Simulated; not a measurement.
## Run report: SiH$_{6}$SO$_{2}$, single-point calculation

- system: SiH$_{6}$SO$_{2}$
- method: RKS PBE0-D4/def2-TZVPP

The geometry is the reactant side of a reaction. The reaction was set up to form Si1–S7 and O2–H6 and to break Si1–O2 and H6–S7 (atoms counted from 1 in the order of the input); sticks are drawn by distance alone. The geometry comes from this level: PBE0-D4/def2-TZVP.

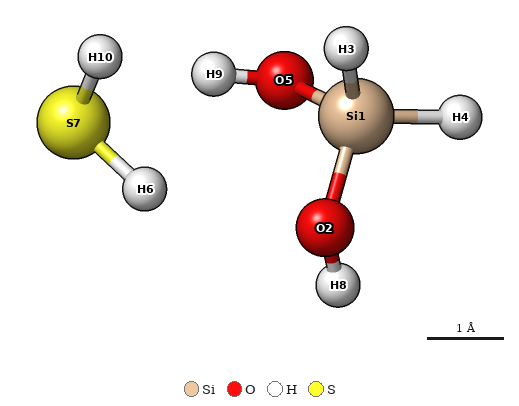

Fig. 1: The input geometry (ball-and-stick view, seen at a tilt; atoms are numbered from 1 in the order of the input).

The input
```yaml
crystal:
  periodic: [false, false, false]
  atoms:
    - {symbol: Si, position_ang: [-1.243699, 0.006606, 0.180095]}
    - {symbol: O, position_ang: [-0.534892, -1.457323, -0.108228]}
    - {symbol: H, position_ang: [-1.249833, 0.646107, -1.157413]}
    - {symbol: H, position_ang: [-2.606164, -0.162973, 0.735454]}
    - {symbol: O, position_ang: [-0.438723, 0.902782, 1.284965]}
    - {symbol: H, position_ang: [1.723986, -0.578004, -0.604600]}
    - {symbol: S, position_ang: [2.467575, 0.529758, -0.427689]}
    - {symbol: H, position_ang: [-0.573187, -2.106282, 0.596530]}
    - {symbol: H, position_ang: [0.471480, 1.119029, 1.042740]}
    - {symbol: H, position_ang: [1.983459, 1.100399, -1.541857]}
basis:
  gaussian: {orbitals: def2-TZVPP}
hamiltonian: {xc: pbe0, dispersion: d4}
output: {orbitals: {seedname: orbitals}}
```

Hardware: 4 threads of Arm Neoverse V1, 23 GiB of memory available, shared host.

Run as:
```bash
dft run in.yaml --threads 4 --pin off --events-out ev --progress --plain --max-ram 9574MiB
```

What the program printed
```
Functional definition: PBE0
  name "PBE0"
  cite "Adamo & Barone, J. Chem. Phys. 110, 6158 (1999) doi:10.1063/1.478522"
  cite "Perdew, Burke & Ernzerhof, Phys. Rev. Lett. 77, 3865 (1996) doi:10.1103/PhysRevLett.77.3865"
  parent pbe
  parameter a = 0.25
  parameter kappa = 0.804
  parameter beta = 0.06672455060314922
  exchange = (1 - a)*pbe_x(kappa = kappa, mu = beta*pi^2/3) + a*exact_x
  correlation = pbe_c(beta = beta)
1262 factors; their error is unknown
mean field evaluation 1: about -22890.7542 eV, gradient 7.0e1 eV
mean field evaluation 2: about -22878.6667 eV, gradient 1.1e2 eV
mean field evaluation 4: about -22898.4305 eV, gradient 2.5e0 eV
mean field evaluation 8: about -22898.4412 eV, gradient 4.2e-2 eV
mean field -22898.47703953 eV, -841.5035100574 hartree, gradient 8.3e-5 eV, S^2 0.000000; 0 other end points of the search recorded, 0 dependent functions left out
reference -22898.47706969 eV, -841.5035111659 hartree; 26, 26 occupied and 204, 204 virtual orbitals, 1262 factors
Total energy: -22898.63461844 eV, -841.5093009757 hartree
```

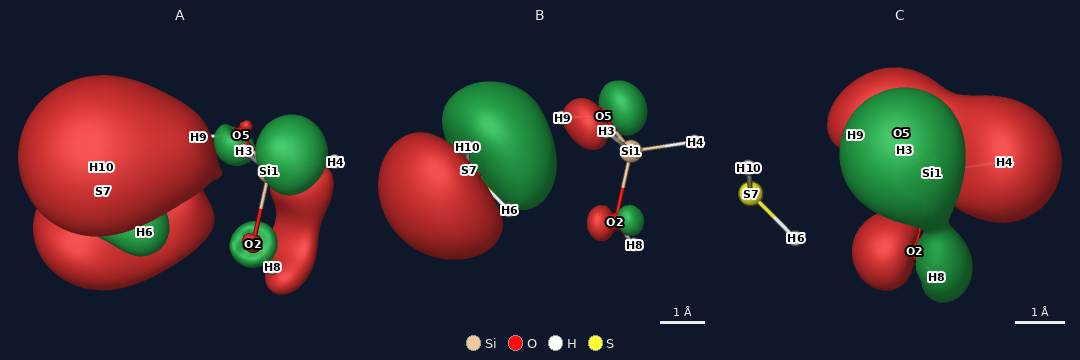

Fig. 2: Three frontier orbitals at ±0.06 Å⁻³ᐟ² (green and red are the two phases). C is the HOMO−1 (−8.86 eV). Its weight (Hirshfeld) is mainly on O5 (30 %), Si1 (25 %), H3 (20 %), H4 (15 %) and O2 (10 %). B is the HOMO (−7.91 eV). A is the LUMO (0.31 eV). By Hirshfeld shares it lies mainly on S7 (45 %) and H10 (30 %). The HOMO–LUMO gap is 8.22 eV between the orbital energies.

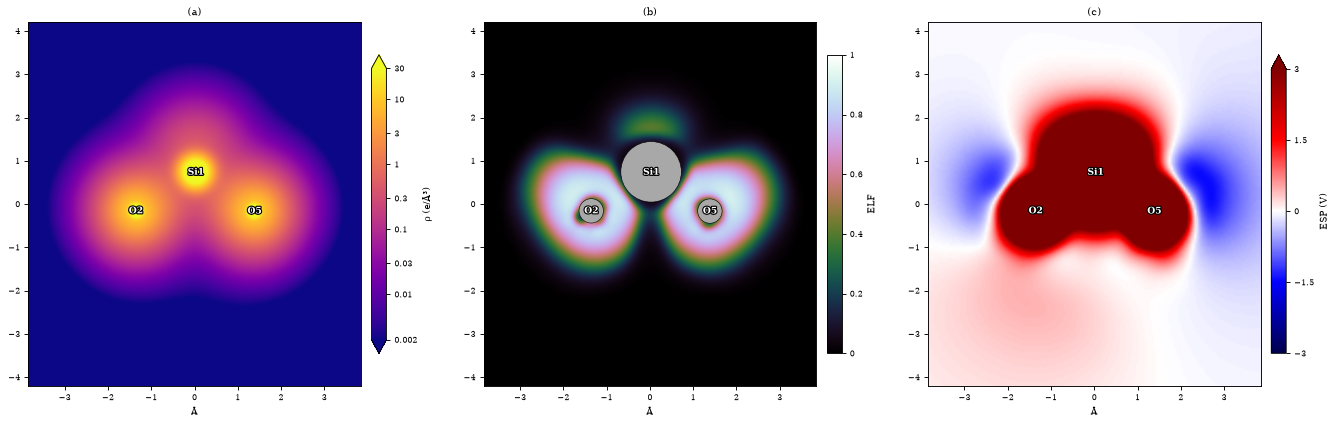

Fig. 3: (a) total electron density; (b) electron localisation function; (c) molecular electrostatic potential on the plane of atoms O2, Si1 and O5. Grey discs, where drawn, cover atomic cores. Atoms in the plane: Si and O.

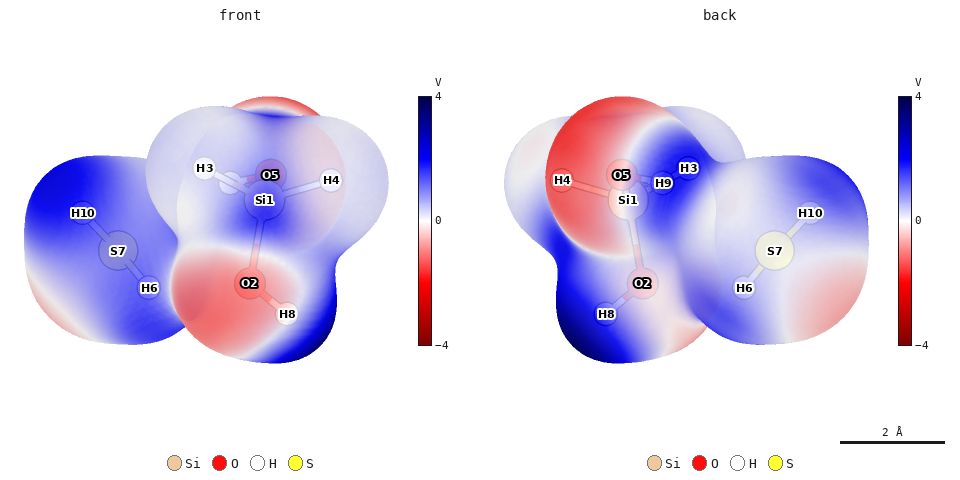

Fig. 4: The molecular electrostatic potential painted on the density surface at 0.004 e/bohr³, seen at a tilt and from behind; red is negative and blue positive.

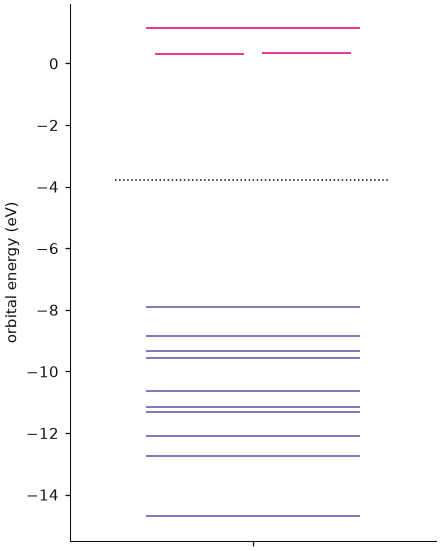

Fig. 5: Orbital energies near the frontier; the dotted line parts filled from empty levels, and levels within 0.02 eV of each other stand side by side. Highest filled −7.91 eV, lowest empty 0.31 eV, 8.22 eV apart.

Summary

```tsv
quantity	value
outcome	converged
total energy	−22898.6346 eV
mean-field energy	−22898.4771 eV
dispersion energy	−0.1575 eV
SCF solution under orbital rotations	stable
HOMO	−7.91 eV
LUMO	0.31 eV
wall time	2.6 s (CPU time 9.4 s)
peak memory	0.52 GiB
```
